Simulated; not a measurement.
## Band-structure calculation, with input and output: SrVO3 (part 1 of 2)

System: SrVO3 (Pm-3m, 10 atoms in the cell).
Method: DFT with PBE, PAW plane waves, spin-polarised.

The structure derives from an entry of the Crystallography Open Database. Figures and captions count atoms from 1; the log counts them from 0 in places.

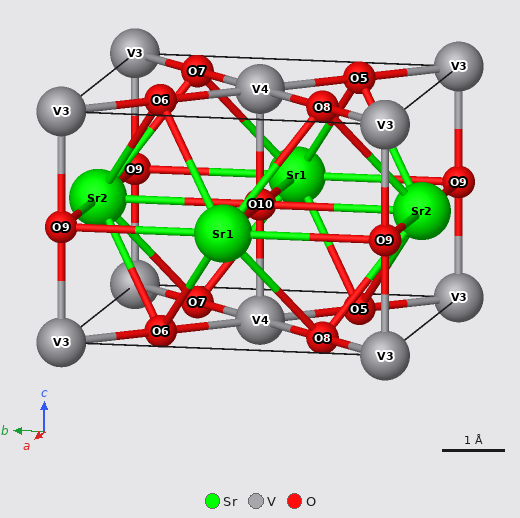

Fig. 1: The structure (ball-and-stick view of the cell of the calculation, seen slightly off an axis; atoms are numbered from 1 in the order of the input).

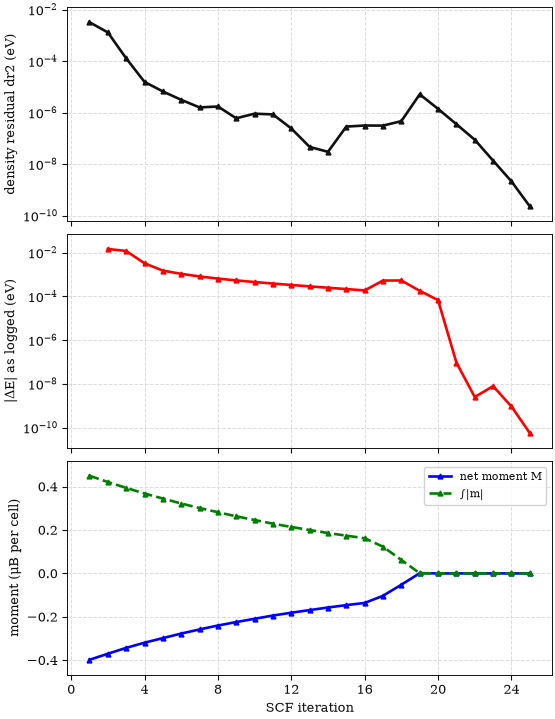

Fig. 2: Convergence of the self-consistent field: density residual dr2, size of the energy change and magnetic moment against the SCF iteration. The residual falls unevenly and jumps up by a factor of two or more 2 times on the way down. The net moment goes from −0.4 to 0.0 μB per cell, and ∫|m| falls to zero.

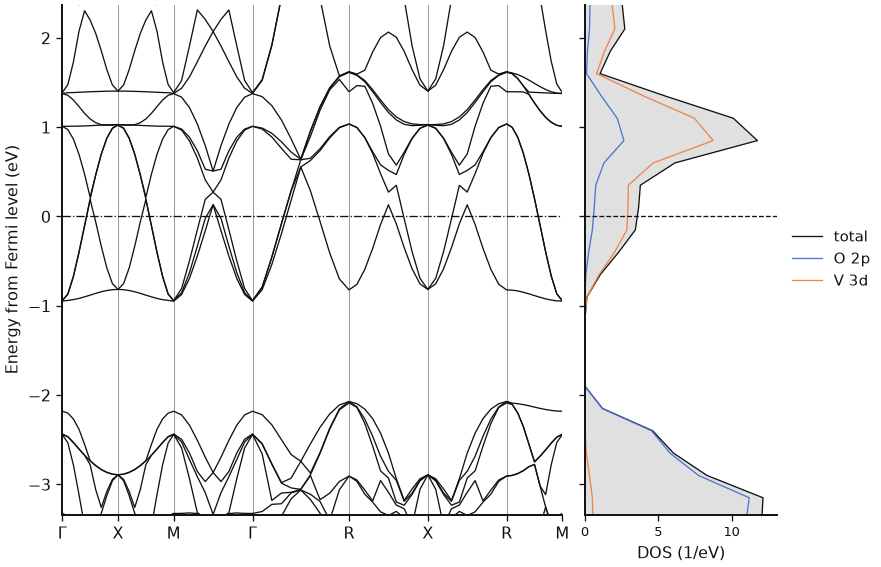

Fig. 3: Band structure along Γ–X–M–Γ–R–X–R–M and density of states (projected on Löwdin-orthogonalised atomic shells), with energies from the Fermi level. Bands cross the Fermi level: a metal at this level of theory.

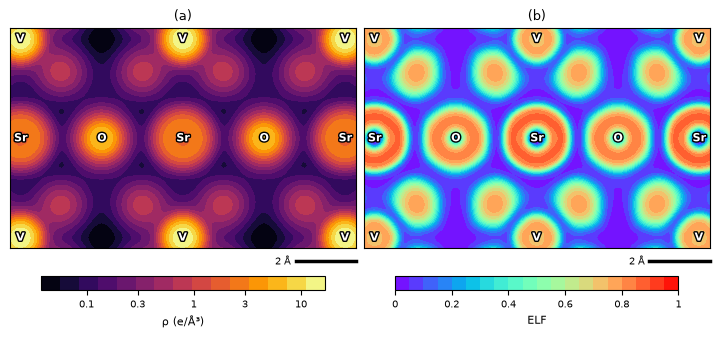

Fig. 4: (a) valence pseudo-density; (b) electron localisation function on the (101) plane of the calculation cell with its axes reversed. The section cuts through Sr, V and O sites. Sr–O (2.70 Å): the density is about 0.17 e/Å³ at the midpoint; the ELF is about 0.05 at the midpoint (no shared pair; the contact is polar). Away from the nuclei the density in this plane falls to 0.04 e/Å³ at its lowest. The strong features right at Sr and V lie inside the PAW spheres (semicore, d or f shells) and say nothing about bonding. In a PAW calculation such maps are meaningful between the atoms, not at the nuclei.

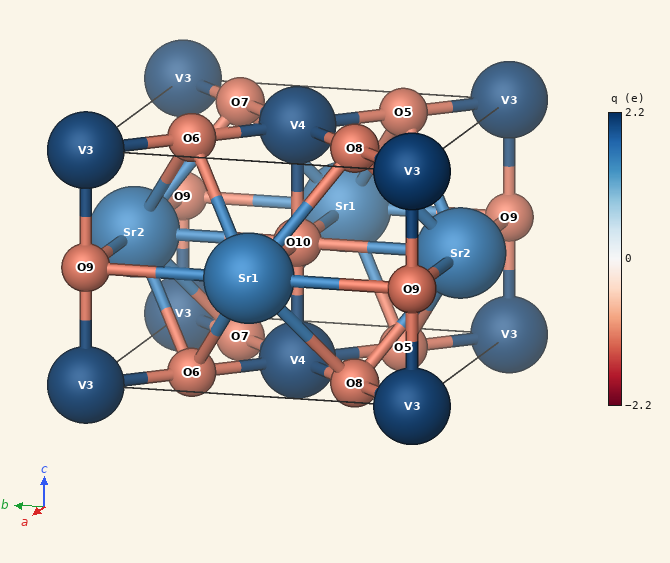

Fig. 5: Bader charges, as the colour of each atom (ball-and-stick view of the cell of the calculation, seen slightly off an axis; atoms are numbered from 1 in the order of the input). By element: Sr +1.59, V +2.07 and O −1.22 e.

The input that produced these results follows, with the program's output.

### The input
```yaml
crystal:
  lattice:
    - [3.81881635, 3.81881635, 0.0]
    - [3.81881635, -3.81881635, 0.0]
    - [0.0, 0.0, 3.81881635]
  atoms:
    - { symbol: Sr, position: [0.0, 0.5, 0.5], spin: 0.6 }
    - { symbol: Sr, position: [0.5, 0.0, 0.5], spin: 0.6 }
    - { symbol: V, position: [0.0, 0.0, 0.0], spin: 2.12 }
    - { symbol: V, position: [0.5, 0.5, 0.0], spin: -2.12 }
    - { symbol: O, position: [0.25, 0.25, 0.0], spin: 0.6 }
    - { symbol: O, position: [0.75, 0.75, 0.0], spin: 0.6 }
    - { symbol: O, position: [0.25, 0.75, 0.0], spin: 0.6 }
    - { symbol: O, position: [0.75, 0.25, 0.0], spin: 0.6 }
    - { symbol: O, position: [0.0, 0.0, 0.5], spin: 0.6 }
    - { symbol: O, position: [0.5, 0.5, 0.5], spin: 0.6 }
kpoints:
  mp_grid: { grid: [4, 4, 6], shift: [0, 0, 0] }
  band_path:
    path:
      - [0.0, 0.0, 0.0]
      - [0.5, -0.5, 0.0]
      - [1.0, 0.0, 0.0]
      - [0.0, 0.0, 0.0]
      - [1.0, 0.0, 0.5]
      - [0.5, -0.5, 0.0]
      - [1.0, 0.0, 0.5]
      - [1.0, 0.0, 0.0]
    npoints: 10
magnetization:
  spin_polarized: true
scf:
  occupations: { method: fermi_dirac }
  lower_state_search: "off"
  max_iter: 200
hamiltonian:
  pseudopotentials: { kind: paw }
  xc: pbe
basis:
  ecutwfc: 420
  fft_grid_basis: typed
output:
  forces: true
  stress: true
  eigenvalues: true
  bader: true
  populations: true
  elf: true
  write_potential: true
  volumetric_format: npy
  dos:
    e_range: [-12, 8]
    de: 0.05
    projected: { site_lists: { O: [O], Sr: [Sr], V: [V] } }
  write_density: true
checkpoint:
  read: saved_state
```

Launch command:
```bash
dft run input.yaml --threads 2 --pin off --max-ram 5120MiB --backend cpu --events-out ev --progress --plain --runs-dir out
```

### What the program printed
```
Warning: checkpoint.read: basis.xc_grid differs: saved 1, current 2 (points along each axis for each point of the dense box; where the key is left out runs that use forces, runs that use the stress, dielectric runs by a finite field, finite-displacement phonons, runs of phonons.displacement_patterns under a GGA or a meta-GGA, phonons by method: dfpt, dielectric runs by the response, runs on support functions, runs on PAW files under a meta-GGA or a hybrid on one, runs at kind: all_electron or under a hybrid on a GGA, runs under a text's formulas of a gradient, and runs on PAW files that evaluate rPW86 or Becke's exchange or LYP's correlation can take a finer level, which can go by the root key accuracy; a number is taken as typed: the saved number, typed, holds this deck to the state's level, where the deck is accepted there); the SCF iterates at this deck's level from the saved density; a trajectory continued from that state goes on on another energy surface; basis.xc_grid: 1, typed and accepted, keeps it on the saved one
Engine: dft, aarch64-unknown-linux-gnu
Pseudopotentials: kind: paw
Pseudopotential: Sr, paw, valence charge 10, recommended cutoff 420 eV (normal), Sr.paw
Pseudopotential: V, paw, valence charge 13, recommended cutoff 420 eV (normal), V.paw
Pseudopotential: O, paw, valence charge 6, recommended cutoff 420 eV (normal), O.paw
Functional definition: PBE
  parameter kappa = 0.804
  parameter beta = 0.06672455060314922
  exchange = pbe_x(kappa = kappa, mu = beta*pi^2/3)
  correlation = pbe_c(beta = beta)
Crystal: 10 atoms, lattice volume = 111.382 Å³
Basis set: ecut = 420 eV, 2137 PW (Γ), exchange–correlation on 80×80×54 points (8 copies of the dense FFT grid, shifted against one another)
Bands: 56, of which v1, the nominal top of the filled ones, is band 41 counted from 1 (40 counted from 0)
Symmetry: 16 space group operations
Space group: P4/mmm (ITA 123), of the structure as read, at distance tolerance 4.8e-5 Å
Magnetic group: BNS 123.339 (UNI 999), of the structure as read, at distance tolerance 4.8e-5 Å
k-points: 24 of 96
Non-local potential: Sr, projectors of the file, l = 0: 3, l = 1: 2, l = 2: 2
Non-local potential: V, projectors of the file, l = 0: 3, l = 1: 2, l = 2: 3, l = 3: 1
Non-local potential: O, projectors of the file, l = 0: 2, l = 1: 2, l = 2: 1
PAW form: soft (Blöchl's): semilocal exchange-correlation on the pseudo side does not see the compensation charge
PAW one-centre angular grid: Sr, 110 points (default); XC on 64 Gauss nodes
PAW one-centre angular grid: V, 590 points (default); XC on 64 Gauss nodes
PAW one-centre angular grid: O, 110 points (default); XC on 64 Gauss nodes
Initial density: read from a saved state, or passed on in memory by an earlier SCF of this step, an earlier step, the calling program or the single point that the run made first
Starting moments: Σ|m| = 9.04 μB on 10 of 10 sites; this step starts from the density that it was given
Initial wavefunctions: pseudopotential atomic-orbital guess
Functional: x = pbe(κ = 0.804, μ = 0.2195149727645171), c = pbe(β = 0.06672455060314922)
iter 1 solved again at ethr=5.53e-6 eV; its pass at ethr=3.10e-3 eV (dr2=4.54e-3 eV) is discarded
```

Run time: the run behind this (10 atoms in its input) took 66 s (wall time) on 2 threads of Arm Neoverse V2, with a peak memory of 0.72 GiB. The host was shared, so the time is rough. The program was a development build.
